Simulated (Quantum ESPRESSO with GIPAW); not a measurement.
# Why Na(2) and Na(1) differ in the NMR of Na₃MoO₃F₃

Na₃MoO₃F₃ in the trigonal space group R3. Shieldings were computed by the GIPAW method with PBEsol in Quantum ESPRESSO, after the atoms had been relaxed in the given cell. The method adds up four parts: the currents of the core electrons, of the valence electrons as smooth waves, and two corrections for what these waves miss close to the nucleus, one diamagnetic and one paramagnetic.

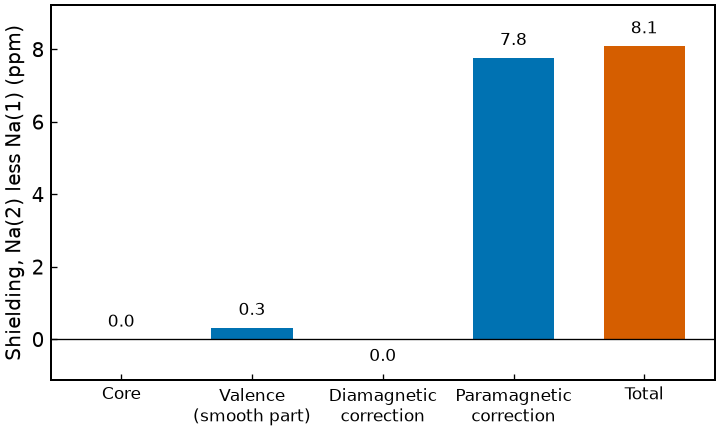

| site | neighbours | core | valence | diamagnetic corr. | paramagnetic corr. | shielding (ppm) |
| --- | --- | --- | --- | --- | --- | --- |
| Na(1) | three F and three O at 2.26 to 2.43 Å | 376.7 | 129.8 | 108.2 | −62.5 | 552.1 |
| Na(3) | three F and three O at 2.35 to 2.36 Å | 376.7 | 129.3 | 108.2 | −60.7 | 553.4 |
| Na(2) | three F and three O at 2.28 to 2.48 Å | 376.7 | 130.1 | 108.2 | −54.7 | 560.2 |

Na(2) is shielded by 8.1 ppm more than Na(1). Most of this, 7.8 ppm, comes from the paramagnetic correction. The core part is that of the free atom and so the same on both. The paramagnetic part depends on how easily the field mixes filled with empty states around the atom, which is where neighbours and bonds tell.

Wall times in the study that this comes from, which may hold more runs than are used here (PBEsol, Na3MoO3F3, 10 atoms, k-mesh 4×4×4, cutoff 75 Ry), all on 4 MPI ranks of Arm Neoverse V1, shared host:

| program | run | wall time |
| --- | --- | --- |
| Quantum ESPRESSO's pw.x | SCF | 2.1 min |
| Quantum ESPRESSO's gipaw.x | NMR shieldings | 24 min |

Each time is that of one step. Some steps read the files of earlier runs, which need not all be listed here.

[This study's Quantum ESPRESSO runs used a patched development version (8.0dev).]
